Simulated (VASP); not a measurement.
## A VASP study of PtSe2 (RPBE): structure first, properties next

What structure does PtSe2 take at this level, and what are its properties? The steps: rough relaxation of the start cell, full relaxation (RPBE), second relaxation, single point with fields (RPBE), bands along the symmetry lines (RPBE), total and projected DOS (RPBE), dielectric tensor and Born charges (RPBE), field gradients at the nuclei (RPBE) and bands along the symmetry lines (RPBE + SOC). The start cell is built, not measured: it takes the structure of COD entry 1537200, PtS2 (space group 164 there), with some of its atoms replaced by other elements, volume scaled by an estimate.

Calculated with VASP 6.6.1; RPBE; plane waves and PAW (Pt, Se), in the first sound run; inputs show where later runs differ.

Experimental background.

“Metal-to-insulator transition in Pt-doped TiSe2 driven by emergent network of narrow transport channels” (2019, arxiv:1912.08246) quotes from earlier work for PtSe2, 1T (literature value): lattice constant a (a of the 1T cell) 3.7278 Å [literature experimental value used as calculation input; measurement temperature not …].

**1. The starting structure**

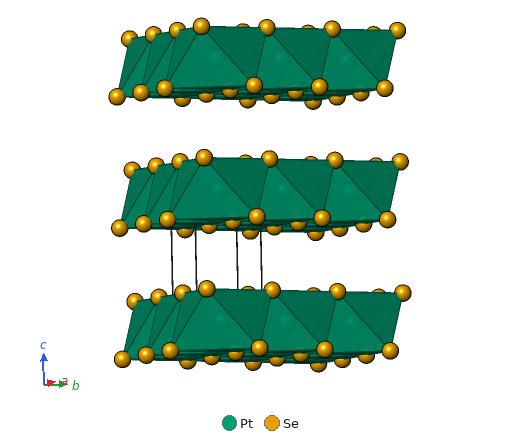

Start, viewed slightly off an axis; platinum teal, selenium orange. 2×2×2 cells are drawn. Some periodic images of atoms are drawn too.

**2. Rough relaxation of the start cell**

The start is only an estimate, so a cheap relaxation brings it near a minimum before any careful run. RPBE by itself binds more weakly than PBE and expands cells.

INCAR reads:

```
SYSTEM = PtSe2
PREC = Normal
ENCUT = 400
EDIFF = 1E-05
NELM = 60
ISMEAR = 0
SIGMA = 0.05
LREAL = .FALSE.
ALGO = Fast
GGA = RP
NBANDS = 17
LORBIT = 11
LWAVE = .FALSE.
LCHARG = .FALSE.
IBRION = 2
NSW = 40
ISIF = 3
EDIFFG = -0.04
```

POSCAR reads:

```
PtSe2
1.0
    3.6251340000      0.0000000000      0.0000000000
   -1.8125670000      3.1394580000      0.0000000000
    0.0000000000      0.0000000000      5.1553190000
Pt Se
1 2
Direct
    0.0000000000      0.0000000000      0.0000000000
    0.3333333300      0.6666666700      0.2270000000
    0.6666666700      0.3333333300      0.7730000000
```

KPOINTS reads:

```
Automatic mesh
0
Gamma
5 5 3
0 0 0
```

PAW data sets: Pt and Se (PBE family, release 64).

On the command line:

```bash
$ mpirun -np 1 vasp_std
```

The log of the run:

```text
[banner, memory and clock lines left out]
running    1 mpi-ranks, on    1 nodes
 distrk:  each k-point on    1 cores,    1 groups
 distr:  one band on    1 cores,    1 groups

 POSCAR found type information on POSCAR PtSe
 POSCAR found :  2 types and       3 ions
|                                                                             |
|               ----> ADVICE to this user running VASP <----                  |
|                                                                             |
|     You enforced a specific xc type in the INCAR file but a different       |
|     [... a line on the potential file left out ...]
|     I HOPE YOU KNOW WHAT YOU ARE DOING!                                     |
|                                                                             |

 LDA part: xc-table for (Slater+PW92), standard interpolation
 POSCAR, INCAR and KPOINTS ok, starting setup
 FFT: planning ... GRIDC
 FFT: planning ... GRID_SOFT
 FFT: planning ... GRID
 WAVECAR not read
 entering main loop
       N       E                     dE             d eps       ncg     rms          rms(c)
DAV:   1     0.914105773419E+02    0.91411E+02   -0.88628E+03   448   0.912E+02
DAV:   2    -0.958036965474E+01   -0.10099E+03   -0.98211E+02   517   0.199E+02
DAV:   3    -0.128469726712E+02   -0.32666E+01   -0.32529E+01   506   0.365E+01
DAV:   4    -0.128682505809E+02   -0.21278E-01   -0.21273E-01   516   0.311E+00
DAV:   5    -0.128685208987E+02   -0.27032E-03   -0.27031E-03   532   0.328E-01    0.169E+01
RMM:   6    -0.122177660515E+02    0.65075E+00   -0.28537E+00   408   0.100E+01    0.928E+00
RMM:   7    -0.121048449952E+02    0.11292E+00   -0.30216E-01   408   0.371E+00    0.481E+00
RMM:   8    -0.120864481535E+02    0.18397E-01   -0.27784E-02   408   0.135E+00    0.440E-01
RMM:   9    -0.120866052536E+02   -0.15710E-03   -0.84978E-03   408   0.629E-01    0.135E-01
RMM:  10    -0.120869300673E+02   -0.32481E-03   -0.10538E-03   409   0.241E-01    0.615E-02
RMM:  11    -0.120870305456E+02   -0.10048E-03   -0.32060E-04   410   0.125E-01    0.146E-02
RMM:  12    -0.120870386973E+02   -0.81517E-05   -0.65187E-05   374   0.533E-02
   1 F= -.12087039E+02 E0= -.12087039E+02  d E =-.120870E+02
 curvature:   0.00 expect dE= 0.000E+00 dE for cont linesearch  0.000E+00
 trial: gam= 0.00000 g(F)=  0.831E+00 g(S)=  0.512E+01 ort = 0.000E+00 (trialstep = 0.100E+01)
 search vector abs. value=  0.595E+01
 bond charge predicted
       N       E                     dE             d eps       ncg     rms          rms(c)
DAV:   1    -0.388173613743E+02   -0.26730E+02   -0.57960E+02   412   0.173E+02    0.882E+01
RMM:   2    -0.150756588169E+02    0.23742E+02   -0.58473E+01   408   0.516E+01    0.430E+01
RMM:   3    -0.129125006384E+02    0.21632E+01   -0.48567E+00   408   0.136E+01    0.261E+01
RMM:   4    -0.118448042930E+02    0.10677E+01   -0.13928E+00   408   0.730E+00    0.273E+01
RMM:   5    -0.110570220475E+02    0.78778E+00   -0.16544E+00   408   0.636E+00    0.666E+00
RMM:   6    -0.110346626764E+02    0.22359E-01   -0.37946E-01   408   0.305E+00    0.697E-01
RMM:   7    -0.110380307189E+02   -0.33680E-02   -0.22059E-02   408   0.919E-01    0.720E-01
RMM:   8    -0.110444796702E+02   -0.64490E-02   -0.73200E-03   408   0.489E-01    0.677E-01
RMM:   9    -0.110438965094E+02    0.58316E-03   -0.31607E-03   408   0.321E-01    0.235E-01
RMM:  10    -0.110437262780E+02    0.17023E-03   -0.87913E-04   408   0.159E-01    0.164E-01
RMM:  11    -0.110437193389E+02    0.69391E-05   -0.12382E-04   401   0.667E-02    0.151E-01
RMM:  12    -0.110436540470E+02    0.65292E-04   -0.51175E-05   348   0.389E-02    0.142E-01
RMM:  13    -0.110437340044E+02   -0.79957E-04   -0.12426E-03   518   0.203E-01    0.936E-02
RMM:  14    -0.110437148131E+02    0.19191E-04   -0.59619E-05   387   0.498E-02    0.502E-02
RMM:  15    -0.110437096942E+02    0.51189E-05   -0.28713E-05   317   0.264E-02
   2 F= -.11043710E+02 E0= -.11042885E+02  d E =0.104333E+01
[... from here on, the cycles between the ionic steps are left out ...]
   3 F= -.12932653E+02 E0= -.12932653E+02  d E =-.845614E+00
   4 F= -.12941812E+02 E0= -.12941812E+02  d E =-.854773E+00
   5 F= -.12942686E+02 E0= -.12942686E+02  d E =-.855647E+00
   6 F= -.12947832E+02 E0= -.12947832E+02  d E =-.514573E-02
   7 F= -.12957725E+02 E0= -.12957725E+02  d E =-.150390E-01
   8 F= -.12953593E+02 E0= -.12953593E+02  d E =-.109072E-01
   9 F= -.12960059E+02 E0= -.12960059E+02  d E =-.173729E-01
  10 F= -.12965173E+02 E0= -.12965173E+02  d E =-.511456E-02
  11 F= -.12978561E+02 E0= -.12978561E+02  d E =-.185024E-01
  12 F= -.12996588E+02 E0= -.12996588E+02  d E =-.365294E-01
  13 F= -.12988201E+02 E0= -.12988201E+02  d E =-.281418E-01
  14 F= -.12998440E+02 E0= -.12998440E+02  d E =-.383806E-01
  15 F= -.13000049E+02 E0= -.13000049E+02  d E =-.160908E-02
  16 F= -.13004562E+02 E0= -.13004562E+02  d E =-.612242E-02
  17 F= -.13012200E+02 E0= -.13012200E+02  d E =-.137605E-01
  18 F= -.13022366E+02 E0= -.13022366E+02  d E =-.239268E-01
  19 F= -.13020451E+02 E0= -.13020451E+02  d E =-.220110E-01
  20 F= -.13024683E+02 E0= -.13024683E+02  d E =-.262434E-01
  21 F= -.13024604E+02 E0= -.13024604E+02  d E =-.261646E-01
  22 F= -.13023278E+02 E0= -.13023278E+02  d E =-.248381E-01
  23 F= -.13024248E+02 E0= -.13024248E+02  d E =-.258088E-01
  24 F= -.13024419E+02 E0= -.13024419E+02  d E =-.259796E-01
  25 F= -.13025537E+02 E0= -.13025537E+02  d E =-.111738E-02
  26 F= -.13028107E+02 E0= -.13028107E+02  d E =-.368804E-02
  27 F= -.13029794E+02 E0= -.13029794E+02  d E =-.537488E-02
 curvature:  -2.78 expect dE=-0.871E-02 dE for cont linesearch -0.249E-04
 trial: gam= 0.54147 g(F)=  0.129E-03 g(S)=  0.301E-02 ort =-0.554E-03 (trialstep = 0.410E+00)
 search vector abs. value=  0.125E-01
 bond charge predicted
       N       E                     dE             d eps       ncg     rms          rms(c)
DAV:   1    -0.130369357243E+02   -0.71448E-02   -0.15898E-01   414   0.303E+00    0.484E-01
RMM:   2    -0.130317456828E+02    0.51900E-02   -0.19905E-02   408   0.951E-01    0.235E-01
RMM:   3    -0.130306501453E+02    0.10955E-02   -0.21785E-03   408   0.285E-01    0.950E-02
RMM:   4    -0.130304389746E+02    0.21117E-03   -0.13335E-03   408   0.203E-01    0.508E-02
RMM:   5    -0.130304570153E+02   -0.18041E-04   -0.10181E-04   400   0.646E-02    0.213E-02
RMM:   6    -0.130304616763E+02   -0.46610E-05   -0.23135E-05   305   0.264E-02
  28 F= -.13030462E+02 E0= -.13030462E+02  d E =-.667661E-03
 trial-energy change:   -0.000668  1 .order   -0.000695   -0.001163   -0.000226
 step:   0.5093(harm=  0.5093)  dis= 0.00666  next Energy=   -13.030516 (dE=-0.722E-03)
 reached required accuracy - stopping structural energy minimisation
```

The job ended after 66 s (1 MPI rank of Intel Xeon 6975P-C (Granite Rapids), shared host; peak memory 0.13 GiB).

Lines that name or quote the potential files are left out of all logs, and their timing lines are given in words.

Parts of OUTCAR (step 2):

```text
ion  position               nearest neighbor table
   1  0.000  0.000  0.000-   2 2.40   3 2.40   3 2.40   2 2.40   3 2.40   2 2.40
   2  0.333  0.667  0.227-   1 2.40   1 2.40   1 2.40
   3  0.667  0.333  0.773-   1 2.40   1 2.40   1 2.40

  LATTYP: Found a hexagonal cell.
 ALAT       =     3.6251340000
 C/A-ratio  =     1.4221043967

 Subroutine GETGRP returns: Found 12 space group operations
 (whereof 12 operations were pure point group operations)

The static configuration has the point symmetry D_3d.

 Found     12 irreducible k-points:

   k-points           NKPTS =     12   k-points in BZ     NKDIM =     12   number of bands    NBANDS=     17

   dimension x,y,z NGX =    18 NGY =   18 NGZ =   28
   dimension x,y,z NGXF=    36 NGYF=   36 NGZF=   56

   ENCUT  =  400.0 eV  29.40 Ry    5.42 a.u.   5.91  5.91  8.41*2*pi/ulx,y,z

   NELECT =      22.0000    total number of electrons

 k-points in reciprocal lattice and weights: Automatic mesh
   0.00000000  0.00000000  0.00000000       0.013
   0.20000000 -0.00000000  0.00000000       0.080
   0.40000000 -0.00000000  0.00000000       0.080
   0.20000000  0.20000000  0.00000000       0.080
   0.40000000  0.20000000  0.00000000       0.080
   0.00000000  0.00000000  0.33333333       0.027
   0.20000000 -0.00000000  0.33333333       0.080
   0.00000000  0.20000000  0.33333333       0.080
   0.40000000 -0.00000000  0.33333333       0.080
   0.00000000  0.40000000  0.33333333       0.080
   0.20000000  0.20000000  0.33333333       0.160
   0.40000000  0.20000000  0.33333333       0.160

 average (electrostatic) potential at core
       1 -71.7052       2 -55.7615       3 -55.7615

 E-fermi :   2.8232

 k-point     1 :       0.0000    0.0000    0.0000
  band No.  band energies     occupation
    ...
      7      -0.3073      2.00000
      8       1.1429      2.00000
      9       2.3433      2.00000
     10       2.3433      2.00000
     11       2.3519      2.00000
     12       5.2084      0.00000
     13       5.2084      0.00000
     14       6.8687      0.00000
     15       7.9386      0.00000
     16      10.6890      0.00000
    ...

 k-point     2 :       0.2000   -0.0000    0.0000
  band No.  band energies     occupation
    ...
      7      -0.5107      2.00000
      8       0.3920      2.00000
      9       1.9745      2.00000
     10       2.1724      2.00000
     11       2.5480      2.00000
     12       3.9172      0.00000
     13       4.9030      0.00000
     14       8.3187      0.00000
     15       8.5650      0.00000
     16      10.2127      0.00000
    ...

 k-point     3 :       0.4000   -0.0000    0.0000
  band No.  band energies     occupation
    ...
      7      -0.2160      2.00000
      8       0.2691      2.00000
      9       0.5653      2.00000
     10       1.0689      2.00000
     11       1.4393      2.00000
     12       4.4462      0.00000
     13       5.0144      0.00000
     14       7.3573      0.00000
     15       9.0245      0.00000
     16      10.6281      0.00000
    ...

  Total       -0.0949126     -0.0949126      0.0118677     -0.0000000     -0.0000000      0.0000000
  in kB       -1.8083900     -1.8083898      0.2261182     -0.0000000     -0.0000000      0.0000000
  external PRESSURE =      -1.1302205 kB  Pullay stress =       0.0000000 kB

  energy-cutoff  :      400.00
  volume of cell :       84.09
      direct lattice vectors                 reciprocal lattice vectors
     3.789308929  0.000000000 -0.000000000     0.263900363  0.152362952  0.000000000
    -1.894654464  3.281637641  0.000000000    -0.000000000  0.304725905  0.000000000
    -0.000000000 -0.000000000  6.762256142     0.000000000 -0.000000000  0.147879639

 POSITION                                       TOTAL-FORCE (eV/Angst)
 -----------------------------------------------------------------------------------
      0.00000      0.00000      0.00000        -0.000000      0.000000      0.000000
     -0.00000      2.18776      1.30153         0.000000      0.000000     -0.019374
      1.89465      1.09388      5.46073        -0.000000     -0.000000      0.019374
 -----------------------------------------------------------------------------------
    total drift:                                0.000000      0.000000      0.000000

  FREE ENERGIE OF THE ION-ELECTRON SYSTEM (eV)
  ---------------------------------------------------
  free  energy   TOTEN  =       -13.0304616763 eV

  energy  without entropy=      -13.0304616763  energy(sigma->0) =      -13.03046168

 reached required accuracy - stopping structural energy minimisation

 total charge
# of ion       s       p       d       tot
------------------------------------------
    1        0.662   0.662   7.962   9.286
    2        1.476   2.240   0.052   3.767
    3        1.476   2.240   0.052   3.767
--------------------------------------------------
tot          3.614   5.141   8.066  16.821

[... 3 further parts left out ...]
```

The gap is read on the k-mesh alone, so it is an upper bound where the band edges lie off the mesh. The bonds form layers, held to each other by dispersion, which RPBE lacks, so the spacing between them is unreliable. This relaxation is a rough one on cheap settings, only to bring the start near its minimum. The PAW data sets were made with PBE, which is usual practice but a small mismatch for other functionals. After so large a change of volume the plane waves of the start cell no longer fit, so the final stress carries a basis-set error. The run keeps the 12 symmetry operations of its start, so it cannot find a distortion of lower symmetry.

Relaxation path (22 of 28):

| step | energy less that of the first step (eV) | largest force (eV/Å) | pressure (GPa) | volume (Å³) |
| --- | --- | --- | --- | --- |
| 1 | 0.0000 | 2.9342 | 27.86 | 58.67 |
| 2 | 1.0433 | 2.1208 | -14.73 | 92.49 |
| 4 | -0.8548 | 0.1335 | -0.46 | 68.47 |
| 5 | -0.8556 | 0.0546 | 0.24 | 68.07 |
| 6 | -0.8608 | 0.0914 | 0.24 | 68.34 |
| 7 | -0.8707 | 0.2007 | 0.20 | 69.12 |
| 9 | -0.8730 | 0.2691 | 0.20 | 69.64 |
| 10 | -0.8781 | 0.2414 | 0.29 | 70.08 |
| 11 | -0.8915 | 0.1490 | 0.57 | 71.40 |
| 13 | -0.9012 | 0.5991 | 3.56 | 79.20 |
| 14 | -0.9114 | 0.3749 | 2.62 | 76.83 |
| 15 | -0.9130 | 0.3625 | 2.58 | 77.08 |
| 16 | -0.9175 | 0.3417 | 2.32 | 77.81 |
| 18 | -0.9353 | 0.2389 | 1.04 | 82.28 |
| 19 | -0.9334 | 0.1641 | -0.26 | 88.36 |
| 20 | -0.9376 | 0.2189 | 0.44 | 85.29 |
| 22 | -0.9362 | 0.1858 | 0.08 | 87.00 |
| 23 | -0.9372 | 0.2036 | 0.23 | 86.16 |
| 24 | -0.9374 | 0.2081 | 0.28 | 85.91 |
| 25 | -0.9385 | 0.1820 | 0.22 | 85.78 |
| 27 | -0.9428 | 0.0365 | -0.42 | 84.65 |
| 28 | -0.9434 | 0.0194 | -0.11 | 84.09 |

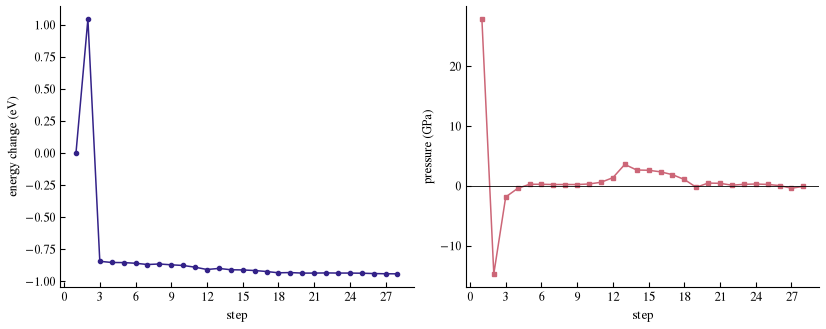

Energy and pressure along the relaxation.

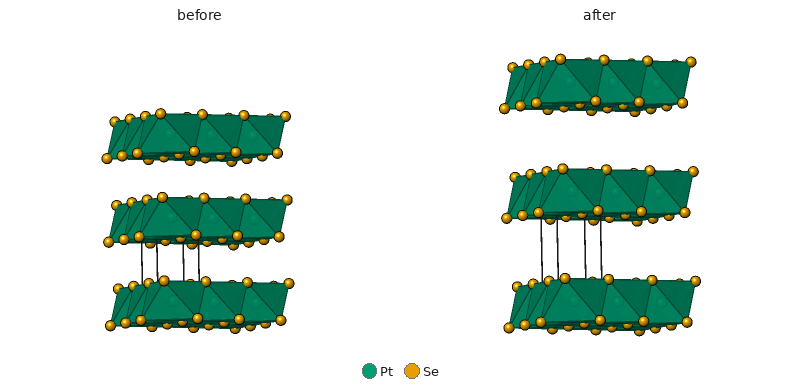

Before and after, at one scale.

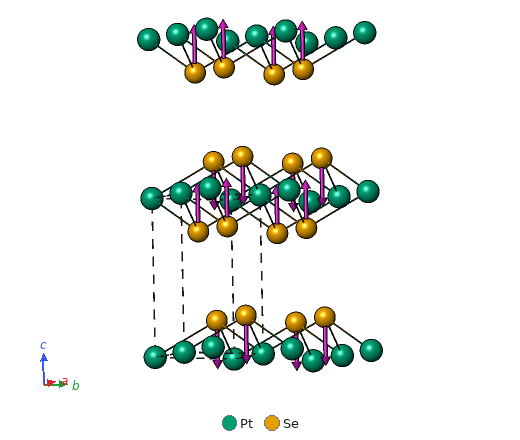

Displacements in the relaxation, exaggerated, measured against the changing cell; the longest in the cell stands for 0.23 Å. Bonds to atoms that aren't drawn are left out. 2×2×2 cells are drawn. Some periodic images of atoms are drawn too.

| cell as run | before | after | change |
| --- | --- | --- | --- |
| a (Å) | 3.625 | 3.789 | +4.5 % |
| b (Å) | 3.625 | 3.789 | +4.5 % |
| c (Å) | 5.155 | 6.762 | +31.2 % |
| volume (Å³/atom) | 19.56 | 28.03 | +43.3 % |

The atoms that moved most (Å, as changes of fractional coordinates times the final cell):

| atom | dx | dy | dz | length |
| --- | --- | --- | --- | --- |
| Se2 | 0.000 | 0.000 | -0.234 | 0.234 |
| Se3 | 0.000 | 0.000 | 0.234 | 0.234 |

The relaxed structure:

```xyz
3
Lattice="3.7893 0.0000 0.0000 -1.8947 3.2816 0.0000 0.0000 0.0000 6.7623" Properties=species:S:1:pos:R:3 pbc="T T T"
Pt    0.0000    0.0000    0.0000
Se    0.0000    2.1878    1.3015
Se    1.8947    1.0939    5.4607
```

A gap read on the k-mesh alone can miss the band edges.

This step gave:

- electrons: 22
- bands: 17
- irreducible k-points: 12
- symmetry operations: 12
- free energy (TOTEN): -13.03 eV
- Fermi energy: 2.823 eV
- pressure: -0.1130 GPa
- metallic: no
- valence top at k: 0.2, 0, 0
- conduction bottom at k: 0, 0.2, 0.3333
- least direct gap at k: 0, 0.2, 0.3333
- SCF cycles over all ionic steps: 220
- gap on the k-mesh: 1.175 eV
- least direct gap on the k-mesh: 1.320 eV

It ends with a largest force of 0.019 eV/Å and a pressure of -0.11 GPa.

[end of part 1 of 6]

[Lines on the potential files, build, host, timing and source positions are cut from VASP's logs without a mark.]

[Logs are printed without paths, hosts, clocks, repeated set-up lines and the standing remarks that a program may print on its own settings, such as how far it seeks lower states.]

[Hosts, paths, dates, database ids (printed as entryN), source tags and the programs' standing remarks are cut or masked in the printed files.]

[A measured line is paired with the nearest computed mode of its activity, which favours agreement.]

[In band tables of VASP the shares of atoms and orbitals are scaled to a sum of 1 inside the atoms' spheres.]
